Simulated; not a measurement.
TiNb: single-point calculation

- system: TiNb (Cmmm, 4 atoms in the cell)
- method: DFT r2SCAN, scalar-relativistic, plane waves, PAW, no spin polarisation

The structure derives from a Materials Project entry. It belongs to a series of runs on one base structure; here: the same crystal in its conventional cell. Figures and captions count atoms from 1; the log counts them from 0 in places.

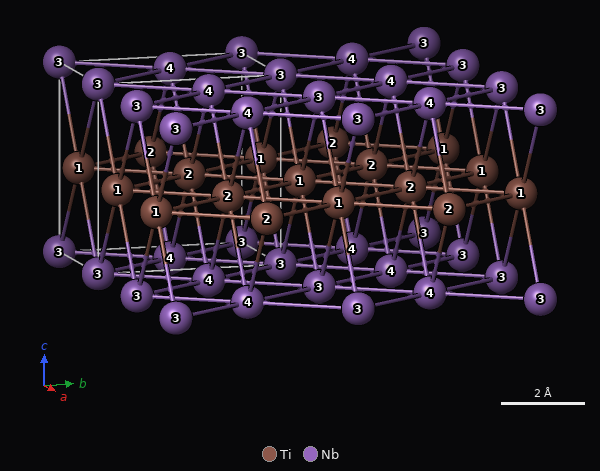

*The input geometry (ball-and-stick view of the cell of the calculation, repeated 3 × 2 × 1, seen slightly off an axis; atoms are numbered from 1 in the order of the input).*

Near neighbours in the crystal (not all of them lie inside the picture): Ti has 4 Nb at 2.84 Å and 4 Ti at 2.82 Å; Nb has 4 Nb at 2.82 Å and 4 Ti at 2.84 Å.

**Input**
```yaml
crystal:
  lattice:
    - [3.2639442089, 0.0, 0.0]
    - [0.0, 4.6065097178, 0.0]
    - [0.0, 0.0, 4.6558701824]
  atoms:
    - { symbol: Ti, position: [0.5, 0.0, 0.5] }
    - { symbol: Ti, position: [0.0, 0.5, 0.5] }
    - { symbol: Nb, position: [0.0, 0.0, 0.0] }
    - { symbol: Nb, position: [0.5, 0.5, 0.0] }
basis:
  ecutwfc: 500
kpoints:
  mp_grid: { grid: [14, 10, 10] }
hamiltonian:
  xc: r2scan
scf:
  occupations: { method: gaussian, width: 0.1 }
output:
  forces: true
  stress: true
  eigenvalues: true
```

Machine: 1 thread of an Arm (aarch64) CPU, shared host.

Command:
```bash
dft run input.yaml --threads 1 --pin off --max-ram 1331MiB --backend cpu --events-out ev --progress --plain --runs-dir out
```

**The program's output**
```
Engine: dft, aarch64-unknown-linux-gnu
Pseudopotentials: kind: paw
Pseudopotential: Ti, paw, valence charge 12, recommended cutoff 500 eV (meta_gga), Ti.paw
Pseudopotential: Nb, paw, valence charge 13, recommended cutoff 500 eV (meta_gga), Nb.paw
Functional definition: r2SCAN
  parameter k0 = 0.174
  parameter k1 = 0.065
  parameter a1 = 4.9479
  exchange = r2scan_x(k0 = k0, k1 = k1, a1 = a1)
  correlation = r2scan_c
Crystal: 4 atoms, lattice volume = 70.003 Å³
Basis set: ecut = 500 eV, 1775 PW (Γ), exchange–correlation on 96×144×144 points (64 copies of the dense FFT grid, shifted against one another)
Bands: 30, of which v1, the nominal top of the filled ones, is band 25 counted from 1 (24 counted from 0)
Symmetry: 16 space group operations
Space group: Cmmm (ITA 65), of the structure as read, at distance tolerance 4.1e-5 Å
k-points: 288 of 1400
Non-local potential: Ti, projectors of the file, l = 0: 3, l = 1: 2, l = 2: 3, l = 3: 1
Non-local potential: Nb, projectors of the file, l = 0: 3, l = 1: 2, l = 2: 2, l = 3: 1
PAW form: soft (Blöchl's): semilocal exchange-correlation on the pseudo side does not see the compensation charge
PAW frozen core: Ti, regenerated for the run's functional (the file was generated under x = pbe(κ = 0.804, μ = 0.2195149727645171), c = pbe(β = 0.06672455060314922))
PAW frozen core: Nb, regenerated for the run's functional (the file was generated under x = pbe(κ = 0.804, μ = 0.2195149727645171), c = pbe(β = 0.06672455060314922))
PAW one-centre angular grid: Ti, 590 points (default); XC on 160 Gauss nodes
PAW one-centre angular grid: Nb, 590 points (default); XC on 160 Gauss nodes
Initial density: superposition of atomic densities (neutral atoms: chi_scale 0, normalization atom), corrected by the library's trained network
Initial wavefunctions: pseudopotential atomic-orbital guess
Functional: x = r2scan, c = r2scan; τ floored in thin density (d = 2e-4 eV/Å³)
SCF iter   1: F=—  HF=-14135.804630 eV  |F-HF|=—  |Δ(HF+E_count)|=         —  Δρ=1.89e-2  dr2=3.72e-1  dr2_τ=3.71e-2  ethr=1.77e-3  ⟨swp⟩=4.1  Hψ=34686  notcnv=0
preconditioner: auto → Kerker (q_TF=auto, 2.579 Å⁻¹)  [metal: Δε(μ)=0.001 eV  Ē_g=3.135 eV  σ=0.100 eV  W_gap=0.01  n_scr=18 (ndim 8)  ℏωp=18.8 eV  f_vac=0.000  D(μ)=6.58/eV (n_scr^D=80)]
SCF iter   2: F=—  HF=-14135.831678 eV  |F-HF|=—  |Δ(HF+E_count)|=   2.70e-2  Δρ=1.08e-2  dr2=1.76e-1  dr2_τ=1.69e-2  ethr=7.45e-4  ⟨swp⟩=2.9  Hψ=17772  notcnv=0  defer=110
SCF iter   3: F=—  HF=-14135.823676 eV  |F-HF|=—  |Δ(HF+E_count)|=   8.00e-3  Δρ=4.65e-3  dr2=1.41e-2  dr2_τ=1.02e-3  ethr=3.51e-4  ⟨swp⟩=2.1  Hψ=11504  notcnv=0  defer=110
SCF iter   4: F=—  HF=-14135.823440 eV  |F-HF|=—  |Δ(HF+E_count)|=   2.36e-4  Δρ=1.32e-3  dr2=1.22e-3  dr2_τ=1.15e-4  ethr=2.82e-5  ⟨swp⟩=2.9  Hψ=15120  notcnv=0  defer=110
SCF iter   5: F=—  HF=-14135.823779 eV  |F-HF|=—  |Δ(HF+E_count)|=   3.40e-4  Δρ=3.24e-4  dr2=8.74e-5  dr2_τ=4.13e-6  ethr=2.44e-6  ⟨swp⟩=2.1  Hψ=11553  notcnv=0  defer=110
SCF iter   6: F=—  HF=-14135.823795 eV  |F-HF|=—  |Δ(HF+E_count)|=   1.53e-5  Δρ=8.49e-5  dr2=9.76e-6  dr2_τ=1.48e-7  ethr=1.75e-7  ⟨swp⟩=2.0  Hψ=10861  notcnv=0  defer=111
SCF iter   7: F=-14135.823795 eV  HF=-14135.823795 eV  |F-HF|=2.11e-9  |Δ(HF+E_count)|=   7.03e-7  Δρ=8.76e-6  dr2=5.85e-8  dr2_τ=2.04e-9  ethr=2.00e-10  ⟨swp⟩=4.9  Hψ=36385  notcnv=0
the search or the solves at the SCF's close seem to have found levels that the self-consistency loop had missed (the run counts 1). By its estimate they hold under 1e-12 electrons; where the run keeps them, the occupations were computed again with them
SCF 1 converged in 7 iterations: F = -14135.823795 eV  dr2 = 5.85e-8
  greatest PAW one-centre occupation: 1.000 electrons in one spin orbital (limit 2), on the Ti atom at site 1 (counted from 0), in its partial waves of l = 1
```

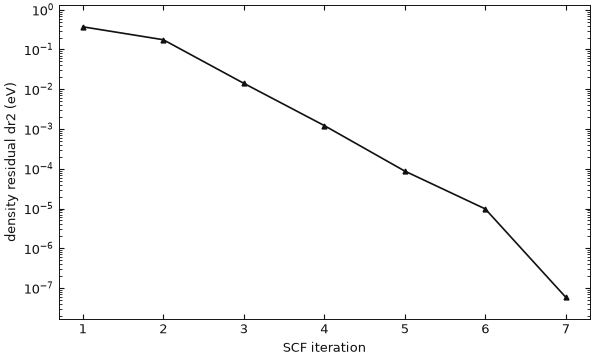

*Convergence of the self-consistent field: density residual dr2 against the SCF iteration.*

The residual falls at every step.

```
SCF converged after 7 iterations
Free energy (F): -14135.823795 eV
Harris-Foulkes:  -14135.823795 eV  (|F-HF|=2.11e-9)
Internal energy: -14135.789588 eV  (E = F + TS)
E sigma→0 (E₀):  -14135.806692 eV
Entropy (-TS):   -0.034207 eV (-8.552 meV/atom)
Fermi energy:    15.682679 eV
--- Per-component energies (eV) ---
  E_band       = -489.724926
  E_kinetic    = 1334.463819
  E_local      = -2979.503675  (includes V_loc(G=0)·N_el)
  E_nonlocal   = 254.410446
  E_hartree    = 1084.740680
  E_xc         = -525.280384
  E_vxc        = -739.561749  (∫ρ·V_xc dr)
  E_paw        = -8294.287612  (= ΣΔE_a)
  E_vpaw       = -577.286207  (= ΣTr[D̂ρ^β])
  E_aug_tail   = 0.000196  (compensation charges beyond the density's cutoff)
  E_vtau       = 48.269874  (kinetic-family band-sum trace: ∫τ·v_τ [+ j·A + Jᵃ·Aᵃ] dr)
  E_ewald      = -5009.441282
  E_core_change = -0.891776  (= ΣΔE_core)
  E_smearing   = -0.034207  (= −TS)
  E_closure    = -0.000000  (closes the sum)
  Σ components = -14135.823795   (vs F -14135.823795, Δ=0.00e0)
--- Forces (eV/Å), atoms counted from 1 ---
  atom   1  Ti    -0.00000000     0.00000000    -0.00000000
  atom   2  Ti    -0.00000000     0.00000000    -0.00000000
  atom   3  Nb     0.00000000     0.00000000     0.00000000
  atom   4  Nb     0.00000000    -0.00000000     0.00000000
  max |Σ_I F_I| component: 6.80e-30 eV/Å
--- Stress (GPa, compression-positive) ---
        0.156103       0.000000       0.000000
        0.000000       0.218691       0.000000
        0.000000       0.000000      -0.248818
  P = ⅓ Tr σ = 0.0420 GPa (0.420 kbar)
--- Band table (eV; the first three rows and the last of 288) ---
  k-point 0: bands = ["-43.1989", "-43.0804", "-40.3176", "-40.0540", "-18.6766", "-18.4701", "-18.4167", "-18.3075", "-18.1740", "-18.0823", "-16.2537", "-15.6965", "-15.6420", "-15.4347", "-15.1497", "-14.9154", "9.3292", "11.9519", "12.3122", "12.5134", "12.9414", "14.4654", "14.7143", "16.5120", "16.5269", "16.5957", "17.2130", "17.3026", "18.5817", "18.6765"]
  k-point 1: bands = ["-43.1987", "-43.0803", "-40.3180", "-40.0542", "-18.6758", "-18.4624", "-18.4158", "-18.3043", "-18.1734", "-18.0823", "-16.2549", "-15.6980", "-15.6527", "-15.4396", "-15.1506", "-14.9154", "9.4283", "12.0051", "12.3173", "12.5706", "13.0205", "14.4946", "14.8017", "16.4812", "16.4831", "16.6756", "16.9577", "17.0018", "18.5536", "18.6416"]
  k-point 2: bands = ["-43.1980", "-43.0800", "-40.3190", "-40.0546", "-18.6736", "-18.4421", "-18.4133", "-18.2959", "-18.1719", "-18.0823", "-16.2582", "-15.7018", "-15.6808", "-15.4522", "-15.1532", "-14.9154", "9.7171", "12.1504", "12.3062", "12.7376", "13.2461", "14.5774", "15.0609", "16.2939", "16.2944", "16.3553", "16.6102", "16.9119", "18.2735", "18.4572"]
  k-point 287: bands = ["-43.1268", "-43.1268", "-40.1636", "-40.1636", "-18.6678", "-18.6678", "-18.3697", "-18.3697", "-18.1491", "-18.1491", "-16.1735", "-16.1735", "-15.5349", "-15.5349", "-15.0652", "-15.0652", "12.1390", "12.1390", "12.4447", "12.4447", "14.3743", "14.3743", "15.0440", "15.0440", "16.8796", "16.8796", "17.7737", "17.7737", "18.6600", "18.6600"]
```

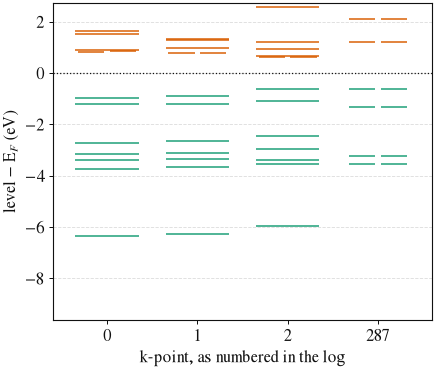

*Kohn–Sham levels near the Fermi level (dotted) at the few k-points that the log prints; levels within 0.02 eV of each other stand side by side.*

The system is metallic on the full mesh.

**Results in brief**

| quantity | value |
| --- | --- |
| outcome | converged |
| space group (tolerance 0.01 Å) | Cmmm (65) |
| electrons treated | 50 |
| free energy | −14135.8238 eV |
| Fermi energy | 15.683 eV |
| gap on the k-point mesh | none (metallic) |
| pressure | 0.04 GPa |
| largest force (length of the vector) | under 0.001 eV/Å |
| wall time | 2.6 min |
| peak memory | 0.9 GiB |
